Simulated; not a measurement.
# The vacancy V_O in SiO2 (P4_2/mnm) at charge 0, part 2 of 2

One charge state (0) of a vacancy in SiO2 (P4_2/mnm), run in a cell of 96 host atoms with 1 O taken out.

Plane-wave PAW DFT, r2SCAN; relaxation and single points of a defect supercell.

So far: The starting structure; Geometry, r2SCAN.

### Step 3. Levels and charges at this geometry

Level of this step: plane-wave PAW DFT, r2SCAN; single point of a neutral defect supercell on the structure relaxed with r2SCAN; PAW set soft_1.

Defect states can disperse in a cell of this size, so the energy is taken again at a 2×2×2 shifted mesh, on the relaxed structure. This run also reports how far each state near the gap is spread.

The sampling is now a 2×2×2 shifted mesh.

Contents of q0.point/input.yaml:

```yaml
crystal:
  checkpoint: "../q0.relax.run"
  host: checkpoint
basis:
  ecutwfc: 500
  xc_grid: 2
hamiltonian:
  xc: r2scan
  pseudopotentials: { kind: paw, paw: { folder: soft_1 } }
kpoints:
  mp_grid: { grid: [2, 2, 2], shift: [0.5, 0.5, 0.5] }
scf:
  occupations: { method: fermi_dirac, width: 0.01 }
  max_iter: 60
output:
  forces: true
  eigenvalues: true
  charged_corrections:
    epsilon: [3.41, 3.41, 3.58]
    static_epsilon: [11.6, 11.6, 9.01]
    defect_position: [0.528052, 0.721948, 0.375]
  eigenstates: { localisation: true }
  populations: true
  band_densities: [{ bands: [v1, v1] }, { bands: [c1, c1] }]
  write_density: true
  write_potential: true
  volumetric_format: npy
  elf: true
checkpoint:
  read: "../q0.relax.run"
  write: "../q0.point.run"
  compress: false
  write_wavefunctions: false
  write_every: 100000
```

The run is started by

```bash
$ dft run input.yaml --threads 8 --pin off --max-ram 22609MiB --backend cpu --events-out ev --progress --plain --runs-dir out
```

Numbers of over 12 decimals in the logs are rounded to 6 here.

What it wrote:

```text
[...]
crystal.checkpoint: the structure is that of <dir>, a `relax` run, at its step 8: its result, under r2scan at a charge of 0 e; 95 atoms read, 0 with a starting moment; crystal.structure_sha256 for this input is
[...]
Crystal: 95 atoms, lattice volume = 747.688 Å³
Basis set: ecut = 500 eV, 18959 PW (Γ), exchange–correlation on 150×150×180 points (8 copies of the dense FFT grid, shifted against one another)
Bands: 348, of which v1, the nominal top of the filled ones, is band 253 counted from 1 (252 counted from 0)
Symmetry: 1 space group operations
[...]
k-points: 4 of 8 (time reversal used)
[...]
SCF iter   6: F=-56376.627509 eV  HF=-56376.627509 eV  |F-HF|=1.46e-11  |Δ(HF+E_count)|=   3.10e-9  Δρ=9.05e-7  dr2=3.65e-9  dr2_τ=3.57e-10  ethr=1.98e-11  ⟨swp⟩=9.0  Hψ=7970  notcnv=0
SCF 1 converged in 6 iterations: F = -56376.627509 eV  dr2 = 3.65e-9
[...]
SCF converged after 6 iterations
Free energy (F): -56376.627509 eV
[...]
Internal energy: -56376.627509 eV  (E = F + TS)
E sigma→0 (E₀):  -56376.627509 eV
Fermi energy:    13.650537 eV
[...]
--- Forces (eV/Å), atoms counted from 1 ---
  atom   1  Si    -0.00058916     0.00048272    -0.00270520
  atom   2  Si    -0.00077639    -0.00101342    -0.00006502
  [... 25 atoms left out ...]
  atom  28  Si     0.01439299    -0.01285646     0.00003870
  [... 1 atom left out ...]
  atom  30  O     -0.03355642    -0.01512436     0.00585632
  [... 13 atoms left out ...]
  atom  44  O      0.01452798    -0.03079656     0.00205461
  [... 8 atoms left out ...]
  atom  53  O      0.02802415    -0.01217502    -0.00367493
  [... 1 atom left out ...]
  atom  55  O      0.01306530     0.03397500    -0.00715223
  [... 18 atoms left out ...]
  atom  74  Si     0.00692074    -0.00106450    -0.03748232
  [... 3 atoms left out ...]
  atom  78  O     -0.02042221    -0.02006963     0.00596037
  [... 3 atoms left out ...]
  atom  82  O     -0.03782042     0.04288570    -0.00093814
  [... 1 atom left out ...]
  atom  84  Si     0.00327716    -0.00539213     0.04005958
  [... 3 atoms left out ...]
  atom  88  O      0.02880110     0.00523927    -0.01387807
  [... 7 atoms left out ...]
  max |Σ_I F_I| component: 1.05e-2 eV/Å
--- Band table (eV) ---
[...]
[... further k-points left out ...]
--- Löwdin populations: 95 sites ---
  site symbol       q [e]
     0     Si      2.3471
     1     Si      2.3407
  [... 25 atoms left out ...]
    27     Si      2.4412
  [... 1 atom left out ...]
    29      O      6.7246
  [... 13 atoms left out ...]
    43      O      6.7245
  [... 8 atoms left out ...]
    52      O      6.7245
  [... 1 atom left out ...]
    54      O      6.7246
  [... 18 atoms left out ...]
    73     Si      2.6750
  [... 3 atoms left out ...]
    77      O      6.7298
  [... 3 atoms left out ...]
    81      O      6.7379
  [... 1 atom left out ...]
    83     Si      2.6743
  [... 3 atoms left out ...]
    87      O      6.7298
  [... 7 atoms left out ...]
  spilling = 0.012003 (of n_electrons = 506.000000)
--- Band densities, each state counted as filled ---
  window                                       electrons  max residual (eV)  cut levels
  bands: [v1, v1]                               2.000000             1.8e-9           0
  bands: [c1, c1]                               2.000000             2.6e-4           0
```

Wall time 88 s (8 threads of Arm Neoverse V2, shared host); peak memory 6.1 GiB.

The column dr2 measures how far the density is from self-consistency, as an energy; F and HF (Harris–Foulkes) agree once it is small.

Under r2SCAN at a 2×2×2 shifted mesh the largest force component on this structure is 0.04 eV/Å.

From eigenstates.tsv, first k-point; energies on the run's zero. The participation number counts the atoms that a state is spread over, of 95; bands count from 0.

```
spin  band  energy (eV)  occupation  participation  largest share on  share
both   247        8.980        2.00           51.4               O32   0.04
both   248        9.079        2.00           45.9               O21   0.04
both   249        9.111        2.00           49.4               O83   0.03
both   250        9.292        2.00           57.2               O83   0.03
both   251        9.820        2.00           62.4               O83   0.02
both   252       11.174        2.00            8.0              Si74   0.23
both   253       16.117        0.00            5.8              Si28   0.38
both   254       16.269        0.00            7.4              Si74   0.25
both   255       16.990        0.00           86.0              Si74   0.02
both   256       18.041        0.00           83.8              Si49   0.02
both   257       18.281        0.00           59.1               Si4   0.05
```

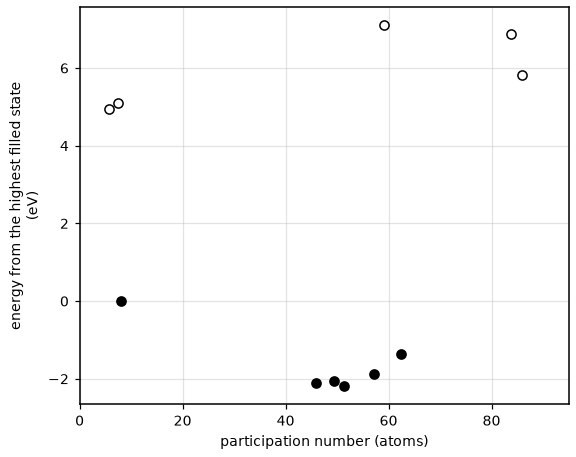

States next to the filling edge at the first k-point: energy against spread. Filled marks are occupied, open marks empty.

Under r2SCAN at the first k-point of a 2×2×2 shifted mesh, the highest filled state is spread over 8 of 95 atoms, and the lowest empty one, 4.94 eV above it, is spread over 6 of 95 atoms.

Valence electrons by atom (Löwdin), nearest atoms first, with the excess over far atoms of the same element, which can also hold differences between inequivalent host sites (the log counts sites from 0):

```
atom  distance from the centre (Å)  electrons  excess
Si84                          1.68      2.674   0.333
Si74                          1.68      2.675   0.333
Si28                          1.89      2.441   0.100
 O82                          2.35      6.738   0.004
 O44                          2.49      6.725  -0.010
 O53                          2.49      6.725  -0.010
 O55                          2.49      6.725  -0.010
 O30                          2.49      6.725  -0.010
```

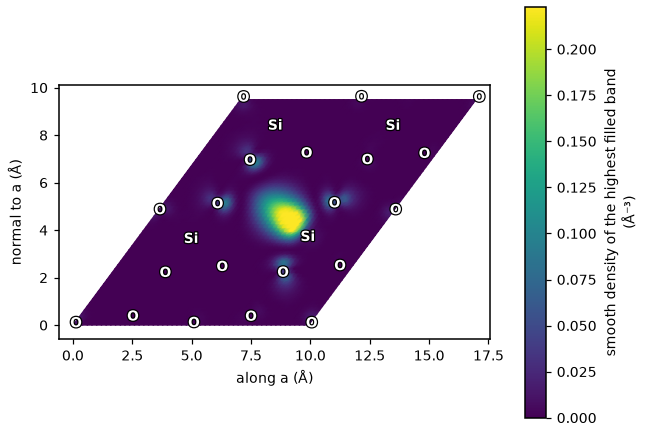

Smooth density of the highest filled band in the ac plane at fractional y = 0.722, through the centre, with atoms of Si and O within 0.45 Å of it.

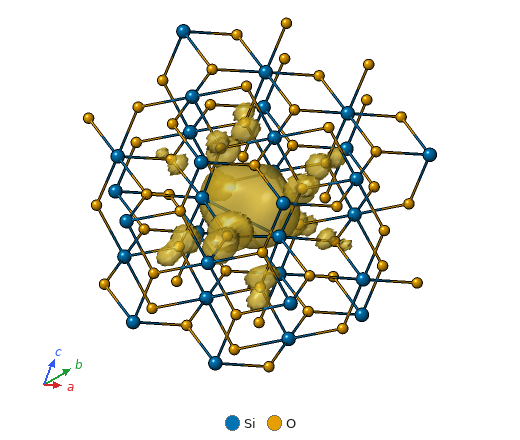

Surface of smooth density of the highest filled band = 0.033 Å⁻³, which holds about 70 % of the integral of its size. Atoms within 5.5 Å of the centre are drawn.

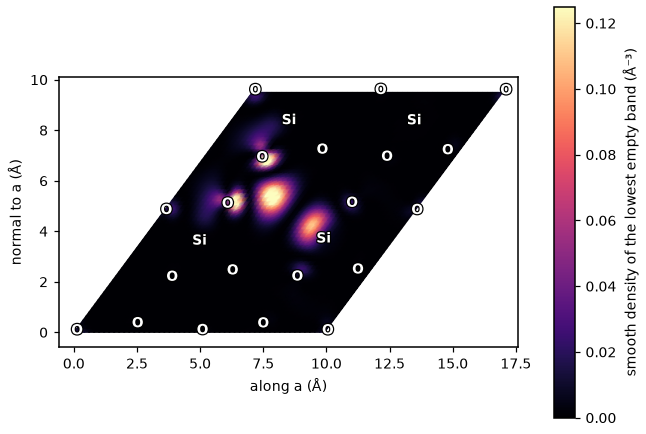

Smooth density of the lowest empty band in the ac plane at fractional y = 0.722, through the centre, with atoms of Si and O within 0.45 Å of it.

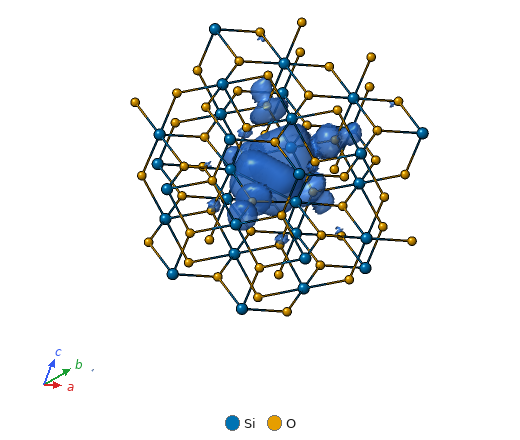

Surface of smooth density of the lowest empty band = 0.023 Å⁻³, which holds about 70 % of the integral of its size. Atoms within 5.5 Å of the centre are drawn.

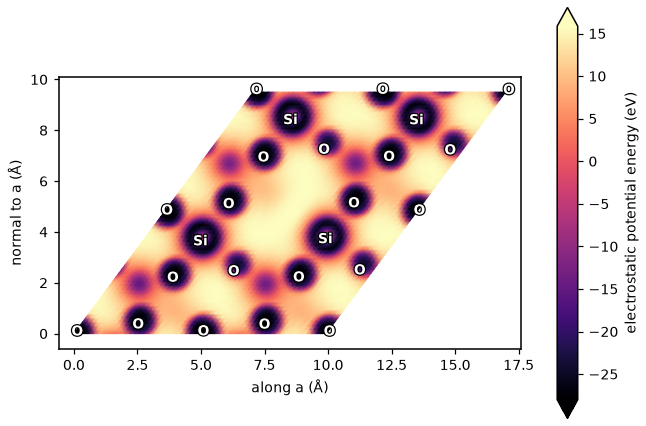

Electrostatic potential energy in the ac plane at fractional y = 0.722, through the centre, with atoms of Si and O within 0.45 Å of it. With pseudopotentials it is smooth inside the atoms' cores, unlike the true potential.

### Step 4. Summary of results

- charge: 0
- total moment: none, the run has no spin polarisation
- energy gained in the first finished relaxation of this state as set up: 3.84 eV, from the randomly displaced start
- largest displacement from the ideal sites: 0.09 Å
- atoms nearest to the centre: Si 1.68, Si 1.68, Si 1.89, O 2.35, O 2.49, O 2.49, O 2.49, O 2.49, O 2.52, O 2.52, O 2.52, O 2.52 Å
- highest filled state at the first k-point: spread over 8 of 95 atoms
- lowest empty state at the first k-point: 4.94 eV above it, spread over 6 of 95 atoms

What this shows: At charge 0 the cell relaxes by 3.84 eV from its start (a figure that depends in part on that start) in its first finished relaxation; after the last one (r2SCAN) atoms stand up to 0.09 Å from the ideal sites; at the first k-point the highest filled state is spread over 8 of 95 atoms and the lowest empty one lies 4.94 eV above it. place-levels (r2SCAN) holds charge 0 at 0 μB, and puts (+1/0) at 2.03 eV and (0/−1) at 5.43 eV above the valence top, with a gap of 6.53 eV. The energy fell by 3.837 eV from the randomly displaced start; against the sites as typed, Si74 ends farthest off, by 0.09 Å, once the mean shift is taken out. What this leaves open: r2SCAN makes the gap too small and tends to spread out bound carriers.

[Logs are printed without paths, hosts, clocks, repeated set-up lines and the standing remarks that a program may print on its own settings, such as how far it seeks lower states.]

[Hosts, paths, dates, database ids (printed as entryN), source tags and the programs' standing remarks are cut or masked in the printed files.]

[A defect's name tells the site on which it was built; relaxed atoms can leave that site.]

[For some hosts the program warned that the k-mesh of the response run may be too coarse for force constants and the static dielectric constant; such warnings are not shown here.]
